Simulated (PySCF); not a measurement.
# Run report: Br2 (charge +1), single-point calculation

- system: Br2, charge +1, multiplicity 2
- method: BLYP/aug-cc-pVTZ, UKS (PySCF 2.14.0)

The geometry is that of the parent species in another charge or spin state. The geometry comes from this level: PBE0-D4/def2-TZVP.

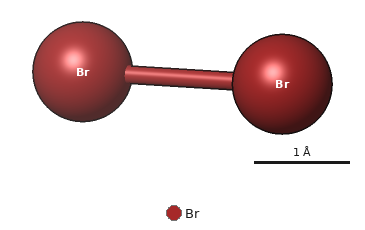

Fig. 1: The structure (ball-and-stick view, seen at a tilt).

### The input (run.py)
```python
from pyscf import gto, dft

molecule = gto.M(
    atom='Br 0.972980 -0.325390 0.498520; Br -0.972980 0.325390 -0.498520',
    verbose=4,
    max_memory=1860,
    charge=1,
    spin=1,
    basis='aug-cc-pvtz',
)

mf = dft.UKS(molecule, xc='blyp')
mf.grids.level = 5
mf.conv_tol = 1e-10
mf.kernel()
if not mf.converged:
    mf = mf.newton().run(mf.mo_coeff, mf.mo_occ)

e_tot = mf.e_tot
print('Final energy', e_tot)
```

Machine: 1 thread of Arm Neoverse V2, 24 GiB of memory available, shared host.

Launched with:
```bash
OMP_NUM_THREADS=1 python run.py
```

### The program's output
```
PySCF version 2.14.0

[INPUT] num. atoms = 2
[INPUT] num. electrons = 69
[INPUT] charge = 1
[INPUT] spin (= nelec alpha-beta = 2S) = 1
[INPUT] symmetry False subgroup None
[INPUT] Mole.unit = angstrom
[INPUT] Symbol           X                Y                Z      unit          X                Y                Z       unit  Magmom
[INPUT]  1 Br     0.972980000000  -0.325390000000   0.498520000000 AA    1.838665724679  -0.614897983672   0.942066267618 Bohr   0.0
[INPUT]  2 Br    -0.972980000000   0.325390000000  -0.498520000000 AA   -1.838665724679   0.614897983672  -0.942066267618 Bohr   0.0

nuclear repulsion = 284.153756979729
number of shells = 28
number of NR pGTOs = 254
number of NR cGTOs = 118
basis = aug-cc-pvtz
ecp = {}

******** <class 'pyscf.dft.uks.UKS'> ********
method = UKS
initial guess = minao
damping factor = 0
level_shift factor = 0
DIIS = <class 'pyscf.scf.diis.CDIIS'>
diis_start_cycle = 1
diis_space = 8
diis_damp = 0
SCF conv_tol = 1e-10
SCF conv_tol_grad = None
SCF max_cycles = 50
direct_scf = True
direct_scf_tol = 1e-13
number electrons alpha = 35  beta = 34
XC library pyscf.dft.libxc version 7.0.0
    S. Lehtola, C. Steigemann, M. J.T. Oliveira, and M. A.L. Marques.,  SoftwareX 7, 1–5 (2018)
XC functionals = blyp
    A. D. Becke.,  Phys. Rev. A 38, 3098 (1988)
    C. Lee, W. Yang, and R. G. Parr.,  Phys. Rev. B 37, 785 (1988)
    B. Miehlich, A. Savin, H. Stoll, and H. Preuss.,  Chem. Phys. Lett. 157, 200 (1989)
radial grids:
    Treutler-Ahlrichs [JCP 102, 346 (1995); DOI:10.1063/1.469408] (M4) radial grids

becke partition: Becke, JCP 88, 2547 (1988); DOI:10.1063/1.454033
pruning grids: <function nwchem_prune>
grids dens level: 5
symmetrized grids: False
atomic radii adjust function: <function treutler_atomic_radii_adjust>
small_rho_cutoff = 0
Set gradient conv threshold to 1e-05
tot grids = 89472
init E= -5146.50780739076
  alpha nocc = 35  HOMO = -0.253148805158908  LUMO = -0.148021369640296

WARN: beta  nocc = 34  HOMO -0.25314883651714 >= LUMO -0.253148805158908

WARN: HOMO -0.253148805158908 >= LUMO -0.253148805158908

cycle= 1 E= -5148.03158508381  delta_E= -1.52  |g|= 0.414  |ddm|= 1.55
  alpha nocc = 35  HOMO = -0.567515993588959  LUMO = -0.48430630808219
  beta  nocc = 34  HOMO = -0.566189499838014  LUMO = -0.560199997360579
  HOMO = -0.566189499838  LUMO = -0.560199997361  gap/eV = 0.16298
cycle= 2 E= -5148.03542008714  delta_E= -0.00384  |g|= 0.397  |ddm|= 0.984
  alpha nocc = 35  HOMO = -0.525015704813379  LUMO = -0.422225174558792
  beta  nocc = 34  HOMO = -0.508585382552256  LUMO = -0.505856321044859
  HOMO = -0.508585382552  LUMO = -0.505856321045  gap/eV = 0.07426
cycle= 3 E= -5148.07762635943  delta_E= -0.0422  |g|= 0.0624  |ddm|= 0.901
  alpha nocc = 35  HOMO = -0.515552146606439  LUMO = -0.418481489236963
  beta  nocc = 34  HOMO = -0.504849708917992  LUMO = -0.502566653461352
  HOMO = -0.504849708918  LUMO = -0.502566653461  gap/eV = 0.06213
cycle= 4 E= -5148.07672948497  delta_E= 0.000897  |g|= 0.0714  |ddm|= 0.865
  alpha nocc = 35  HOMO = -0.52032501590227  LUMO = -0.417109025593097

WARN: beta  nocc = 34  HOMO -0.502615932888765 >= LUMO -0.502249344135919

WARN: HOMO -0.502615932888765 >= LUMO -0.502249344135919

cycle= 5 E= -5148.07879990986  delta_E= -0.00207  |g|= 0.0418  |ddm|= 0.866
  alpha nocc = 35  HOMO = -0.517998281505038  LUMO = -0.416174252136735

WARN: beta  nocc = 34  HOMO -0.5016672330284 >= LUMO -0.501488203386732

WARN: HOMO -0.5016672330284 >= LUMO -0.501488203386732

cycle= 6 E= -5148.07794524266  delta_E= 0.000855  |g|= 0.0554  |ddm|= 0.865
  alpha nocc = 35  HOMO = -0.520450598748405  LUMO = -0.416863507253054

WARN: beta  nocc = 34  HOMO -0.502167045523855 >= LUMO -0.502122988575919

WARN: HOMO -0.502167045523855 >= LUMO -0.502122988575919

cycle= 7 E= -5148.07835716084  delta_E= -0.000412  |g|= 0.0491  |ddm|= 0.00569
  alpha nocc = 35  HOMO = -0.519191414336017  LUMO = -0.416741997391409

WARN: beta  nocc = 34  HOMO -0.502107825823919 >= LUMO -0.501935342726349

WARN: HOMO -0.502107825823919 >= LUMO -0.501935342726349

cycle= 8 E= -5148.0781138617  delta_E= 0.000243  |g|= 0.053  |ddm|= 0.862
  alpha nocc = 35  HOMO = -0.518428021259941  LUMO = -0.416737630718783

WARN: beta  nocc = 34  HOMO -0.502116589828455 >= LUMO -0.501903939573647

WARN: HOMO -0.502116589828455 >= LUMO -0.501903939573647

cycle= 9 E= -5148.07794736513  delta_E= 0.000166  |g|= 0.0554  |ddm|= 0.167
  alpha nocc = 35  HOMO = -0.515901361470544  LUMO = -0.416806392990979

WARN: beta  nocc = 34  HOMO -0.502196528249593 >= LUMO -0.50187753151605

WARN: HOMO -0.502196528249593 >= LUMO -0.50187753151605

cycle= 10 E= -5148.07728348411  delta_E= 0.000664  |g|= 0.0643  |ddm|= 0.0998
  alpha nocc = 35  HOMO = -0.514926388462284  LUMO = -0.416834526870672

WARN: beta  nocc = 34  HOMO -0.502302700054311 >= LUMO -0.50193445052705

WARN: HOMO -0.502302700054311 >= LUMO -0.50193445052705

[... cycles 11 to 40 left out ...]
cycle= 41 E= -5148.07637738319  delta_E= -0.00163  |g|= 0.0747  |ddm|= 0.0167
  alpha nocc = 35  HOMO = -0.506655311407839  LUMO = -0.41678318236004

WARN: beta  nocc = 34  HOMO -0.502495561169022 >= LUMO -0.501678069229072

WARN: HOMO -0.502495561169022 >= LUMO -0.501678069229072

cycle= 42 E= -5148.07411436962  delta_E= 0.00226  |g|= 0.0959  |ddm|= 0.0228
  alpha nocc = 35  HOMO = -0.516166683746466  LUMO = -0.41668082439963

WARN: beta  nocc = 34  HOMO -0.502156823774569 >= LUMO -0.501857947576398

WARN: HOMO -0.502156823774569 >= LUMO -0.501857947576398

cycle= 43 E= -5148.07737244906  delta_E= -0.00326  |g|= 0.0632  |ddm|= 0.863
  alpha nocc = 35  HOMO = -0.5103844134799  LUMO = -0.41671209141482

WARN: beta  nocc = 34  HOMO -0.502347470386267 >= LUMO -0.501738025143173

WARN: HOMO -0.502347470386267 >= LUMO -0.501738025143173

cycle= 44 E= -5148.07555944675  delta_E= 0.00181  |g|= 0.083  |ddm|= 0.0704
  alpha nocc = 35  HOMO = -0.512253572290419  LUMO = -0.416717781203778

WARN: beta  nocc = 34  HOMO -0.502305010404287 >= LUMO -0.501796188263593

WARN: HOMO -0.502305010404287 >= LUMO -0.501796188263593

cycle= 45 E= -5148.07619386524  delta_E= -0.000634  |g|= 0.0766  |ddm|= 0.00666
  alpha nocc = 35  HOMO = -0.512948492474516  LUMO = -0.416737351012548

WARN: beta  nocc = 34  HOMO -0.50229646535007 >= LUMO -0.50182494085602

WARN: HOMO -0.50229646535007 >= LUMO -0.50182494085602

cycle= 46 E= -5148.0764115831  delta_E= -0.000218  |g|= 0.0743  |ddm|= 0.866
  alpha nocc = 35  HOMO = -0.516096262662613  LUMO = -0.416714449011624

WARN: beta  nocc = 34  HOMO -0.502192436013654 >= LUMO -0.501891431933702

WARN: HOMO -0.502192436013654 >= LUMO -0.501891431933702

cycle= 47 E= -5148.07733963224  delta_E= -0.000928  |g|= 0.0636  |ddm|= 0.0093
  alpha nocc = 35  HOMO = -0.516830229662351  LUMO = -0.416755762813705

WARN: beta  nocc = 34  HOMO -0.502202289371069 >= LUMO -0.501937607268456

WARN: HOMO -0.502202289371069 >= LUMO -0.501937607268456

cycle= 48 E= -5148.07752827735  delta_E= -0.000189  |g|= 0.0612  |ddm|= 0.865
  alpha nocc = 35  HOMO = -0.519552804922798  LUMO = -0.416785768947145

WARN: beta  nocc = 34  HOMO -0.50215988850364 >= LUMO -0.502039261373153

WARN: HOMO -0.50215988850364 >= LUMO -0.502039261373153

cycle= 49 E= -5148.07817217389  delta_E= -0.000644  |g|= 0.0521  |ddm|= 0.00798
  alpha nocc = 35  HOMO = -0.51520613764852  LUMO = -0.416776654553716

WARN: beta  nocc = 34  HOMO -0.502258565001541 >= LUMO -0.501907849402689

WARN: HOMO -0.502258565001541 >= LUMO -0.501907849402689

cycle= 50 E= -5148.07708764208  delta_E= 0.00108  |g|= 0.0667  |ddm|= 0.0133
```

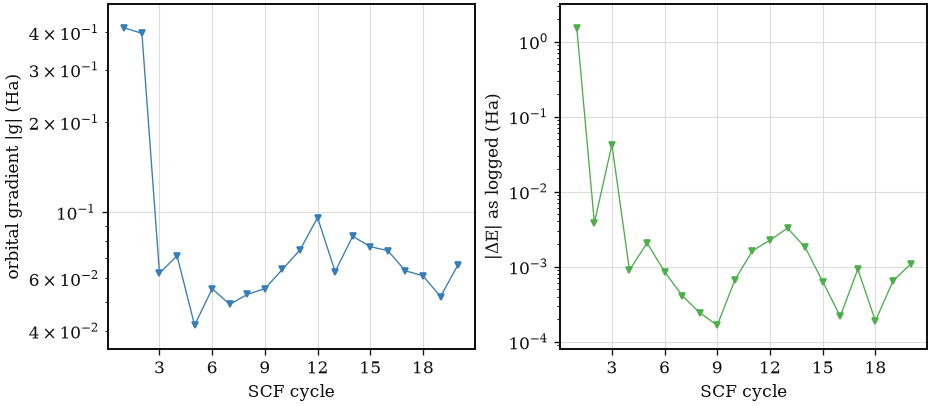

Fig. 2: Convergence of the self-consistent field: orbital gradient |g| and size of the energy change against the SCF cycle. All cycles printed in the log are drawn one after another.

```
SCF not converged.
SCF energy = -5148.07708764208 after 50 cycles  <S^2> = 0.75099439  2S+1 = 2.0009941

******** <class 'pyscf.soscf.newton_ah.SecondOrderUKS'> ********
method = SecondOrderUKS
initial guess = minao
damping factor = 0
level_shift factor = 0
DIIS = <class 'pyscf.scf.diis.CDIIS'>
diis_start_cycle = 1
diis_space = 8
diis_damp = 0
SCF conv_tol = 1e-10
SCF conv_tol_grad = None
SCF max_cycles = 50
direct_scf = True
direct_scf_tol = 1e-13
number electrons alpha = 35  beta = 34
XC library pyscf.dft.libxc version 7.0.0
    S. Lehtola, C. Steigemann, M. J.T. Oliveira, and M. A.L. Marques.,  SoftwareX 7, 1–5 (2018)
XC functionals = blyp
    A. D. Becke.,  Phys. Rev. A 38, 3098 (1988)
    C. Lee, W. Yang, and R. G. Parr.,  Phys. Rev. B 37, 785 (1988)
    B. Miehlich, A. Savin, H. Stoll, and H. Preuss.,  Chem. Phys. Lett. 157, 200 (1989)
radial grids:
    Treutler-Ahlrichs [JCP 102, 346 (1995); DOI:10.1063/1.469408] (M4) radial grids

becke partition: Becke, JCP 88, 2547 (1988); DOI:10.1063/1.454033
pruning grids: <function nwchem_prune>
grids dens level: 5
symmetrized grids: False
atomic radii adjust function: <function treutler_atomic_radii_adjust>
small_rho_cutoff = 0
******** <class 'pyscf.dft.uks.UKS'> Newton solver flags ********
SCF tol = 1e-10
conv_tol_grad = None
max. SCF cycles = 50
direct_scf = True
direct_scf_tol = 1e-13
max_cycle_inner = 12
max_stepsize = 0.05
ah_start_tol = 1e+09
ah_level_shift = 0
ah_conv_tol = 1e-12
ah_lindep = 1e-14
ah_start_cycle = 1
ah_max_cycle = 40
ah_grad_trust_region = 2.5
kf_interval = 4
kf_trust_region = 5
canonicalization = True
Set conv_tol_grad to 1e-05
  alpha nocc = 35  HOMO = -0.507415233764627  LUMO = -0.416739421178631
  beta  nocc = 34  HOMO = -0.50605787233501  LUMO = -0.49792317452706
  HOMO = -0.506057872335  LUMO = -0.497923174527  gap/eV = 0.22136
Initial guess E= -5148.07708764208  |g|= 0.066677
macro= 0  E= -5148.07986837049  delta_E= -0.00278073  |g|= 3.37958e-05  3 KF 13 JK
macro= 1  E= -5148.07986837048  delta_E= 1.18234e-11  |g|= 2.49008e-06  1 KF 2 JK
Canonicalize SCF orbitals
macro X = 2  E=-5148.07986837048  |g|= 2.49008e-06  total 5 KF 18 JK

WARN: HOMO -0.5017675701609303 > LUMO -0.5024807500274725 was found in the canonicalized orbitals.

converged SCF energy = -5148.07986837048  <S^2> = 0.75148467  2S+1 = 2.0014841
Final energy -5148.0798683704825
```

### Summary

- outcome: converged
- total energy: −5148.079868 hartree
- basis functions: 118
- ⟨S²⟩: 0.751
- wall time: 95 s
- peak memory: 0.71 GiB

Further notes kept with the run: dipole of an ion depends on the origin; logged alpha LUMO and gap are faulty.
